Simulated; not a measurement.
**Geometry relaxation, with input and output: CH$_{4}$Si$_{7}$ (part 1 of 4)**

CH$_{4}$Si$_{7}$ (slab, 24 atoms in the cell), computed with DFT PBE+D3(BJ), scalar-relativistic, plane waves, PAW, no spin polarisation.

The structure derives from an entry of the Crystallography Open Database. The input holds or restrains some coordinates. Forces given for the steps count only the free coordinates.

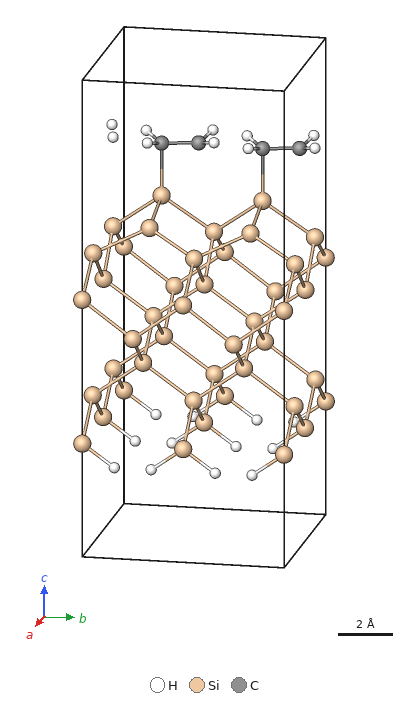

Fig. 1: The structure as given in the input (ball-and-stick view of the 1 × 2 repeat of the cell, with the vacuum cut short, seen slightly off an axis). An atom can appear more than once, as a periodic image.

Input
```yaml
crystal:
  lattice:
    - [7.6671910561, 0.0, 0.0]
    - [0.0, 3.833595528, 0.0]
    - [0.0, 0.0, 28.3426101826]
  atoms:
    - { symbol: H, position: [0.5, 0.6826517062, 0.2999018067] }
    - { symbol: H, position: [0.5, 0.3173482938, 0.2999018067] }
    - { symbol: H, position: [0.0, 0.3173482938, 0.2999018067] }
    - { symbol: H, position: [0.0, 0.6826517062, 0.2999018067] }
    - { symbol: Si, position: [0.5, 0.0, 0.3302563152] }
    - { symbol: Si, position: [0.0, 0.0, 0.3302563152] }
    - { symbol: Si, position: [0.75, 0.0, 0.3780776233] }
    - { symbol: Si, position: [0.25, 0.0, 0.3780776233] }
    - { symbol: Si, position: [0.75, 0.5, 0.4258989315] }
    - { symbol: Si, position: [0.25, 0.5, 0.4258989315] }
    - { symbol: Si, position: [-0.000860597, 0.5, 0.4762601832] }
    - { symbol: Si, position: [0.5004669548, 0.5, 0.4713660726] }
    - { symbol: Si, position: [0.0023852332, 0.0, 0.5261025594] }
    - { symbol: Si, position: [0.4890684499, 0.0, 0.5174949612] }
    - { symbol: Si, position: [0.2612503541, 0.0, 0.5725452695] }
    - { symbol: Si, position: [0.7371177156, 0.0, 0.5702799243] }
    - { symbol: Si, position: [0.3076112446, 0.5, 0.6215806178] }
    - { symbol: Si, position: [0.5969267247, 0.5, 0.5982316083] }
    - { symbol: C, position: [0.3076112446, 0.5, 0.6928514001] }
    - { symbol: C, position: [0.2672701558, 0.8508171306, 0.6928514001] }
    - { symbol: H, position: [0.2092923244, 0.3075627669, 0.7016720415] }
    - { symbol: H, position: [0.4380861052, 0.4128003899, 0.7016720415] }
    - { symbol: H, position: [0.1367952952, 0.9380167407, 0.7016720415] }
    - { symbol: H, position: [0.365589076, 1.0432543637, 0.7016720415] }
basis:
  ecutwfc: 420
kpoints:
  mp_grid: { grid: [4, 8, 1] }
hamiltonian:
  xc: pbe
  dispersion: d3bj
scf:
  occupations: { method: gaussian, width: 0.05 }
output:
  forces: true
  eigenvalues: true
  write_density: true
  write_potential: true
  elf: true
  volumetric_format: npy
relax:
  adjacent_minimum: "off"
  f_tol: 0.03
  max_steps: 70
  constraints: [{ sites: [0, 1, 2, 3, 4, 5, 6, 7, 8, 9] }]
efield:
  axis: 3
  dipole_correction: true
```

Command:
```bash
dft run input.yaml --threads 4 --pin off --max-ram 10240MiB --backend cpu --events-out ev --progress --plain --runs-dir out
```

What the program printed
```
Engine: dft, x86_64-unknown-linux-gnu
Pseudopotentials: kind: paw
Pseudopotential: H, paw, valence charge 1, recommended cutoff 420 eV (normal), H.paw
Pseudopotential: Si, paw, valence charge 4, recommended cutoff 420 eV (normal), Si.paw
Pseudopotential: C, paw, valence charge 4, recommended cutoff 420 eV (normal), C.paw
Functional definition: PBE
  parameter kappa = 0.804
  parameter beta = 0.06672455060314922
  exchange = pbe_x(kappa = kappa, mu = beta*pi^2/3)
  correlation = pbe_c(beta = beta)
Crystal: 24 atoms, lattice volume = 833.072 Å³
Basis set: ecut = 420 eV, 16311 PW (Γ), exchange–correlation on 108×54×384 points (8 copies of the dense FFT grid, shifted against one another)
Bands: 60, of which v1, the nominal top of the filled ones, is band 36 counted from 1 (35 counted from 0)
Symmetry: 1 space group operations
Space group: P1 (ITA 1), of the structure as read, at distance tolerance 9.4e-5 Å
k-points: 18 of 32 (time reversal used)
Non-local potential: H, projectors of the file, l = 0: 2, l = 1: 1
Non-local potential: Si, projectors of the file, l = 0: 2, l = 1: 2, l = 2: 2
Non-local potential: C, projectors of the file, l = 0: 2, l = 1: 2, l = 2: 1
PAW form: soft (Blöchl's): semilocal exchange-correlation on the pseudo side does not see the compensation charge
PAW one-centre angular grid: H, 110 points (default); XC on 64 Gauss nodes
PAW one-centre angular grid: Si, 110 points (default); XC on 64 Gauss nodes
PAW one-centre angular grid: C, 110 points (default); XC on 64 Gauss nodes
Initial density: superposition of atomic densities (neutral atoms: chi_scale 0, normalization atom), corrected by the library's trained network
Initial wavefunctions: pseudopotential atomic-orbital guess
Functional: x = pbe(κ = 0.804, μ = 0.2195149727645171), c = pbe(β = 0.06672455060314922)
SCF iter   1: F=—  HF=-9528.874202 eV  |F-HF|=—  |Δ(HF+E_count)|=         —  Δρ=3.10e-3  dr2=2.03e-1  ethr=1.77e-3  p=-0.069 e·Å  D=-1.49e-2 V/Å  ΔV_dip=0.42 eV  dr2_dipole=7.81e-2  V_vac-E_F(+/−)=4.23/3.81 eV  ⟨swp⟩=8.6  Hψ=6331  notcnv=0  defer=140
efield: sawtooth ramp at fractional position 0.9508 (placed from the atoms, in the widest stretch of the axis that holds none; the zero of the levels goes with the place), width 0.1000; the density the first Hamiltonian is built on has a dipole p = -0.069 e·Å; the dipole correction subtracts the counter field D = -1.49e-2 V/Å, which shifts the + side's vacuum level by +0.42 eV against the − side's; the planar-averaged density in the ramp window peaks in size at 1.8e-5 e/Å³
preconditioner: auto → LDOS  [insulator: Δε(μ)=0.071 eV  Ē_g=8.848 eV  σ=0.050 eV  W_gap=0.56  n_scr=74 (ndim 8)  ℏωp=10.8 eV  f_vac=0.534  D(μ)=4.86/eV (n_scr^D=18)  ε∞_Penn≈2.5  β→1.0]
SCF iter   2: F=—  HF=-9528.898279 eV  |F-HF|=—  |Δ(HF+E_count)|=   2.41e-2  Δρ=2.27e-3  dr2=3.63e-1  ethr=2.82e-4  p=0.185 e·Å  D=4.02e-2 V/Å  ΔV_dip=-1.14 eV  dr2_dipole=4.68e-2  V_vac-E_F(+/−)=3.50/4.64 eV  ⟨swp⟩=3.1  Hψ=2075  notcnv=0  defer=324
SCF iter   3: F=—  HF=-9528.843456 eV  |F-HF|=—  |Δ(HF+E_count)|=   5.48e-2  Δρ=9.14e-4  dr2=2.90e-2  ethr=2.82e-4  p=0.071 e·Å  D=1.54e-2 V/Å  ΔV_dip=-0.44 eV  dr2_dipole=5.78e-3  V_vac-E_F(+/−)=3.57/4.01 eV  ⟨swp⟩=3.6  Hψ=1362  notcnv=0  defer=324
SCF iter   4: F=—  HF=-9528.839414 eV  |F-HF|=—  |Δ(HF+E_count)|=   4.04e-3  Δρ=4.74e-4  dr2=5.03e-3  ethr=4.03e-5  p=0.108 e·Å  D=2.35e-2 V/Å  ΔV_dip=-0.67 eV  dr2_dipole=5.03e-5  V_vac-E_F(+/−)=3.47/4.14 eV  ⟨swp⟩=2.1  Hψ=1408  notcnv=0  defer=324
SCF iter   5: F=—  HF=-9528.838916 eV  |F-HF|=—  |Δ(HF+E_count)|=   4.98e-4  Δρ=2.70e-4  dr2=1.54e-3  ethr=6.99e-6  p=0.119 e·Å  D=2.58e-2 V/Å  ΔV_dip=-0.73 eV  dr2_dipole=4.67e-5  V_vac-E_F(+/−)=3.42/4.15 eV  ⟨swp⟩=2.2  Hψ=1255  notcnv=0  defer=324
SCF iter   6: F=—  HF=-9528.838876 eV  |F-HF|=—  |Δ(HF+E_count)|=   4.03e-5  Δρ=1.50e-4  dr2=5.75e-4  ethr=2.14e-6  p=0.120 e·Å  D=2.60e-2 V/Å  ΔV_dip=-0.74 eV  dr2_dipole=3.50e-5  V_vac-E_F(+/−)=3.40/4.14 eV  ⟨swp⟩=2.2  Hψ=1147  notcnv=0  defer=324
SCF iter   7: F=—  HF=-9528.838855 eV  |F-HF|=—  |Δ(HF+E_count)|=   2.13e-5  Δρ=7.54e-5  dr2=1.88e-4  ethr=7.99e-7  p=0.121 e·Å  D=2.63e-2 V/Å  ΔV_dip=-0.74 eV  dr2_dipole=1.92e-5  V_vac-E_F(+/−)=3.39/4.14 eV  ⟨swp⟩=2.4  Hψ=1194  notcnv=0  defer=324
SCF iter   8: F=—  HF=-9528.838830 eV  |F-HF|=—  |Δ(HF+E_count)|=   2.49e-5  Δρ=4.16e-5  dr2=4.96e-5  ethr=2.62e-7  p=0.120 e·Å  D=2.60e-2 V/Å  ΔV_dip=-0.74 eV  dr2_dipole=3.51e-6  V_vac-E_F(+/−)=3.39/4.13 eV  ⟨swp⟩=2.1  Hψ=1037  notcnv=0  defer=324
SCF iter   9: F=-9528.838827 eV  HF=-9528.838830 eV  |F-HF|=2.74e-6  |Δ(HF+E_count)|=   9.10e-9  Δρ=1.82e-5  dr2=8.22e-6  ethr=3.12e-8  p=0.120 e·Å  D=2.60e-2 V/Å  ΔV_dip=-0.74 eV  dr2_dipole=2.84e-7  V_vac-E_F(+/−)=3.39/4.13 eV  ⟨swp⟩=27.9  Hψ=12611  notcnv=0
WARN: dispersion: an atom stands within reach of a switch of its C6 between two reference coordination numbers of its element: through that C6 alone, e_disp changes by 0.025 eV or more while the distances to its neighbours run over a stretch of 0.05 Å that contains this geometry (sites counted from 0 in the run's list of atoms or, in a supercell that it derives, in that cell's: here a list of 24) — site 17 (Si): coordination number 3.410 (about 3.26 to 3.56 with every neighbour 0.05 Å farther or nearer), switch near 3.404 between the references 3.868 (weight 0.51) and 2.941 (weight 0.49), e_disp changing by some 0.03 eV. This is how the published method behaves, and the energy and the forces stay consistent. Where you compare this geometry's total energy with another's, compare their components.e_disp too, and, where the geometries are yours to choose, keep both on one side of the switch, which a site's coordination number tells: a relaxation that ends in reach of it can search the other side under relax.adjacent_minimum: search, except where no move that the cell, the constraints and the symmetry allow carries the atom there
SCF 1 converged in 9 iterations: F = -9528.838827 eV  dr2 = 8.22e-6
  Residual-converged pass: ⟨swp⟩=1.0  Hψ=1152  notcnv=0  max |occ|·‖R‖ = 7.0e-9 eV (tolerance 1.0e-8 eV)  dr2=8.22e-6  dr2_onsite=4.90e-8  max |Δocc| = 1.5e-10
  greatest PAW one-centre occupation: 0.679 electrons in one spin orbital (limit 2), on the C atom at site 18 (counted from 0), in its partial waves of l = 0
relax step   1: F+E_penalty+E_count = -9528.83882693 eV  Δ(F+E_penalty+E_count) = +0.000e0 eV  max|allowed force component| = 1.428e0 eV/Å  Δτ_max = 0.0000 Å  (9 SCF iters, dr2 threshold 2.25e-5 eV, accepted)
Initial density: handed on by an earlier stage of this run
Initial wavefunctions: those handed on with the density
iter 1 solved again at ethr=5.34e-4 eV; its pass at ethr=3.10e-3 eV (dr2=3.85e-1 eV) is discarded
SCF iter   1: F=—  HF=-9529.452612 eV  |F-HF|=—  |Δ(HF+E_count)|=         —  Δρ=8.28e-3  dr2=3.93e-1  ethr=5.34e-4  p=0.120 e·Å  D=2.60e-2 V/Å  ΔV_dip=-0.74 eV  dr2_dipole=2.37e-3  V_vac-E_F(+/−)=3.41/4.15 eV  ⟨swp⟩=1.4  Hψ=4178  notcnv=0  defer=319
efield: sawtooth ramp at fractional position 0.9508 (handed on by an earlier solve), width 0.1000; the density the first Hamiltonian is built on has a dipole p = 0.120 e·Å; the dipole correction subtracts the counter field D = 2.60e-2 V/Å, which shifts the + side's vacuum level by -0.74 eV against the − side's; the planar-averaged density in the ramp window peaks in size at 3.4e-6 e/Å³
preconditioner: auto → LDOS  [metal: Δε(μ)=0.011 eV  Ē_g=8.824 eV  σ=0.050 eV  W_gap=0.12  n_scr=74 (ndim 8)  ℏωp=10.8 eV  f_vac=0.538  D(μ)=6.15/eV (n_scr^D=24)  β→1.0]
SCF iter   2: F=—  HF=-9529.402713 eV  |F-HF|=—  |Δ(HF+E_count)|=   4.99e-2  Δρ=2.58e-3  dr2=1.12e-1  ethr=5.34e-4  p=0.119 e·Å  D=2.59e-2 V/Å  ΔV_dip=-0.73 eV  dr2_dipole=7.67e-3  V_vac-E_F(+/−)=3.38/4.11 eV  ⟨swp⟩=2.8  Hψ=1576  notcnv=0  defer=319
SCF iter   3: F=—  HF=-9529.388953 eV  |F-HF|=—  |Δ(HF+E_count)|=   1.38e-2  Δρ=1.10e-3  dr2=3.06e-2  ethr=1.56e-4  p=0.123 e·Å  D=2.67e-2 V/Å  ΔV_dip=-0.76 eV  dr2_dipole=3.49e-4  V_vac-E_F(+/−)=3.39/4.15 eV  ⟨swp⟩=2.8  Hψ=1634  notcnv=0  defer=320
SCF iter   4: F=—  HF=-9529.386815 eV  |F-HF|=—  |Δ(HF+E_count)|=   2.14e-3  Δρ=6.10e-4  dr2=1.13e-2  ethr=4.24e-5  p=0.117 e·Å  D=2.55e-2 V/Å  ΔV_dip=-0.72 eV  dr2_dipole=1.78e-3  V_vac-E_F(+/−)=3.39/4.11 eV  ⟨swp⟩=2.1  Hψ=1369  notcnv=0  defer=320
SCF iter   5: F=—  HF=-9529.386317 eV  |F-HF|=—  |Δ(HF+E_count)|=   4.98e-4  Δρ=3.86e-4  dr2=5.44e-3  ethr=1.57e-5  p=0.126 e·Å  D=2.75e-2 V/Å  ΔV_dip=-0.78 eV  dr2_dipole=2.68e-5  V_vac-E_F(+/−)=3.39/4.17 eV  ⟨swp⟩=2.0  Hψ=1177  notcnv=0  defer=320
SCF iter   6: F=—  HF=-9529.385866 eV  |F-HF|=—  |Δ(HF+E_count)|=   4.51e-4  Δρ=1.81e-4  dr2=5.79e-4  ethr=7.56e-6  p=0.122 e·Å  D=2.64e-2 V/Å  ΔV_dip=-0.75 eV  dr2_dipole=6.06e-5  V_vac-E_F(+/−)=3.39/4.14 eV  ⟨swp⟩=1.8  Hψ=1096  notcnv=0  defer=320
SCF iter   7: F=—  HF=-9529.385876 eV  |F-HF|=—  |Δ(HF+E_count)|=   1.01e-5  Δρ=1.10e-4  dr2=1.60e-4  ethr=8.05e-7  p=0.124 e·Å  D=2.69e-2 V/Å  ΔV_dip=-0.76 eV  dr2_dipole=1.26e-6  V_vac-E_F(+/−)=3.38/4.15 eV  ⟨swp⟩=1.9  Hψ=1035  notcnv=0  defer=319
SCF iter   8: F=-9529.385871 eV  HF=-9529.385910 eV  |F-HF|=3.96e-5  |Δ(HF+E_count)|=   3.41e-5  Δρ=6.93e-5  dr2=6.84e-5  ethr=1.39e-7  p=0.123 e·Å  D=2.68e-2 V/Å  ΔV_dip=-0.76 eV  dr2_dipole=4.12e-6  V_vac-E_F(+/−)=3.38/4.14 eV  ⟨swp⟩=24.2  Hψ=12272  notcnv=0
SCF 2 converged in 8 iterations: F = -9529.385871 eV  dr2 = 6.84e-5
  greatest PAW one-centre occupation: 0.681 electrons in one spin orbital (limit 2), on the C atom at site 19 (counted from 0), in its partial waves of l = 0
relax step   2: F+E_penalty+E_count = -9529.38587086 eV  Δ(F+E_penalty+E_count) = -5.470e-1 eV  max|allowed force component| = 8.545e-1 eV/Å  Δτ_max = 0.1932 Å  (8 SCF iters, dr2 threshold 1.00e-4 eV, accepted)
[... from here on the SCF iterations and repeated set-up lines of each step are left out, up to the last step ...]
SCF 3 converged in 9 iterations: F = -9529.636056 eV  dr2 = 5.00e-6
relax step   3: F+E_penalty+E_count = -9529.63605646 eV  Δ(F+E_penalty+E_count) = -2.502e-1 eV  max|allowed force component| = 5.537e-1 eV/Å  Δτ_max = 0.1918 Å  (9 SCF iters, dr2 threshold 4.56e-5 eV, accepted)
SCF 4 converged in 8 iterations: F = -9529.789801 eV  dr2 = 2.60e-5
relax step   4: F+E_penalty+E_count = -9529.78980092 eV  Δ(F+E_penalty+E_count) = -1.537e-1 eV  max|allowed force component| = 4.349e-1 eV/Å  Δτ_max = 0.1948 Å  (8 SCF iters, dr2 threshold 1.00e-4 eV, accepted)
SCF 5 converged in 7 iterations: F = -9529.864758 eV  dr2 = 4.66e-5
relax step   5: F+E_penalty+E_count = -9529.86475796 eV  Δ(F+E_penalty+E_count) = -7.496e-2 eV  max|allowed force component| = 2.810e-1 eV/Å  Δτ_max = 0.2000 Å  (7 SCF iters, dr2 threshold 7.94e-5 eV, accepted)
SCF 6 converged in 6 iterations: F = -9529.903242 eV  dr2 = 1.96e-5
relax step   6: F+E_penalty+E_count = -9529.90324199 eV  Δ(F+E_penalty+E_count) = -3.848e-2 eV  max|allowed force component| = 1.631e-1 eV/Å  Δτ_max = 0.2000 Å  (6 SCF iters, dr2 threshold 3.29e-5 eV, accepted)
SCF 7 converged in 7 iterations: F = -9529.909471 eV  dr2 = 6.46e-6
relax step   7: F+E_penalty+E_count = -9529.90947058 eV  Δ(F+E_penalty+E_count) = -6.229e-3 eV  max|allowed force component| = 4.277e-1 eV/Å  Δτ_max = 0.2000 Å  (7 SCF iters, dr2 threshold 8.96e-6 eV, accepted)
SCF 8 converged in 6 iterations: F = -9529.936428 eV  dr2 = 5.18e-5
relax step   8: F+E_penalty+E_count = -9529.93642781 eV  Δ(F+E_penalty+E_count) = -2.696e-2 eV  max|allowed force component| = 2.746e-1 eV/Å  Δτ_max = 0.1402 Å  (6 SCF iters, dr2 threshold 6.16e-5 eV, accepted)
SCF 9 converged in 6 iterations: F = -9529.963640 eV  dr2 = 2.04e-5
relax step   9: F+E_penalty+E_count = -9529.96364034 eV  Δ(F+E_penalty+E_count) = -2.721e-2 eV  max|allowed force component| = 4.071e-1 eV/Å  Δτ_max = 0.1950 Å  (6 SCF iters, dr2 threshold 3.11e-5 eV, accepted)
SCF 10 converged in 6 iterations: F = -9530.025556 eV  dr2 = 2.14e-5
relax step  10: F+E_penalty+E_count = -9530.02555595 eV  Δ(F+E_penalty+E_count) = -6.192e-2 eV  max|allowed force component| = 8.666e-1 eV/Å  Δτ_max = 0.1931 Å  (6 SCF iters, dr2 threshold 6.83e-5 eV, accepted)
SCF 11 converged in 6 iterations: F = -9530.146603 eV  dr2 = 2.83e-5
relax step  11: F+E_penalty+E_count = -9530.14660316 eV  Δ(F+E_penalty+E_count) = -1.210e-1 eV  max|allowed force component| = 1.460e0 eV/Å  Δτ_max = 0.1939 Å  (6 SCF iters, dr2 threshold 1.00e-4 eV, accepted)
SCF 12 converged in 7 iterations: F = -9530.339379 eV  dr2 = 1.47e-5
relax step  12: F+E_penalty+E_count = -9530.33937916 eV  Δ(F+E_penalty+E_count) = -1.928e-1 eV  max|allowed force component| = 1.904e0 eV/Å  Δτ_max = 0.1945 Å  (7 SCF iters, dr2 threshold 1.00e-4 eV, accepted)
SCF 13 converged in 7 iterations: F = -9530.457558 eV  dr2 = 1.82e-5
relax step  13: F+E_penalty+E_count = -9530.45755758 eV  Δ(F+E_penalty+E_count) = -1.182e-1 eV  max|allowed force component| = 1.579e0 eV/Å  Δτ_max = 0.1945 Å  (7 SCF iters, dr2 threshold 1.00e-4 eV, accepted)
SCF 14 converged in 7 iterations: F = -9530.596835 eV  dr2 = 1.72e-5
relax step  14: F+E_penalty+E_count = -9530.59683488 eV  Δ(F+E_penalty+E_count) = -1.393e-1 eV  max|allowed force component| = 6.681e-1 eV/Å  Δτ_max = 0.1940 Å  (7 SCF iters, dr2 threshold 1.00e-4 eV, accepted)
SCF 15 converged in 7 iterations: F = -9530.633709 eV  dr2 = 1.36e-5
relax step  15: F+E_penalty+E_count = -9530.63370925 eV  Δ(F+E_penalty+E_count) = -3.687e-2 eV  max|allowed force component| = 1.997e-1 eV/Å  Δτ_max = 0.2000 Å  (7 SCF iters, dr2 threshold 7.99e-5 eV, accepted)
SCF 16 converged in 8 iterations: F = -9530.649285 eV  dr2 = 1.76e-6
relax step  16: F+E_penalty+E_count = -9530.64928460 eV  Δ(F+E_penalty+E_count) = -1.558e-2 eV  max|allowed force component| = 1.946e-1 eV/Å  Δτ_max = 0.1949 Å  (8 SCF iters, dr2 threshold 3.56e-6 eV, accepted)
SCF 17 converged in 9 iterations: F = -9530.662920 eV  dr2 = 2.62e-7
relax step  17: F+E_penalty+E_count = -9530.66291958 eV  Δ(F+E_penalty+E_count) = -1.363e-2 eV  max|allowed force component| = 2.982e-1 eV/Å  Δτ_max = 0.1882 Å  (9 SCF iters, dr2 threshold 3.38e-6 eV, accepted)
SCF 18 converged in 7 iterations: F = -9530.675959 eV  dr2 = 1.02e-5
relax step  18: F+E_penalty+E_count = -9530.67595942 eV  Δ(F+E_penalty+E_count) = -1.304e-2 eV  max|allowed force component| = 4.042e-1 eV/Å  Δτ_max = 0.1950 Å  (7 SCF iters, dr2 threshold 8.45e-5 eV, accepted)
SCF 19 converged in 6 iterations: F = -9530.709827 eV  dr2 = 3.67e-5
relax step  19: F+E_penalty+E_count = -9530.70982735 eV  Δ(F+E_penalty+E_count) = -3.387e-2 eV  max|allowed force component| = 4.488e-1 eV/Å  Δτ_max = 0.1952 Å  (6 SCF iters, dr2 threshold 1.00e-4 eV, accepted)
SCF 20 converged in 6 iterations: F = -9530.800452 eV  dr2 = 2.80e-5
relax step  20: F+E_penalty+E_count = -9530.80045205 eV  Δ(F+E_penalty+E_count) = -9.062e-2 eV  max|allowed force component| = 5.790e-1 eV/Å  Δτ_max = 0.1955 Å  (6 SCF iters, dr2 threshold 1.00e-4 eV, accepted)
SCF 21 converged in 6 iterations: F = -9530.973737 eV  dr2 = 1.31e-5
relax step  21: F+E_penalty+E_count = -9530.97373743 eV  Δ(F+E_penalty+E_count) = -1.733e-1 eV  max|allowed force component| = 8.040e-1 eV/Å  Δτ_max = 0.1949 Å  (6 SCF iters, dr2 threshold 1.00e-4 eV, accepted)
SCF 22 converged in 6 iterations: F = -9531.187434 eV  dr2 = 1.09e-5
relax step  22: F+E_penalty+E_count = -9531.18743350 eV  Δ(F+E_penalty+E_count) = -2.137e-1 eV  max|allowed force component| = 8.206e-1 eV/Å  Δτ_max = 0.1960 Å  (6 SCF iters, dr2 threshold 1.00e-4 eV, accepted)
SCF 23 converged in 7 iterations: F = -9531.337406 eV  dr2 = 5.67e-6
```

A run of the PBE+D3(BJ) relaxation behind this (24 atoms in its input) took 17 min (wall time) on 4 threads of Arm Neoverse V1, with a peak memory of 1.8 GiB. The host was shared, and the program was a development build.
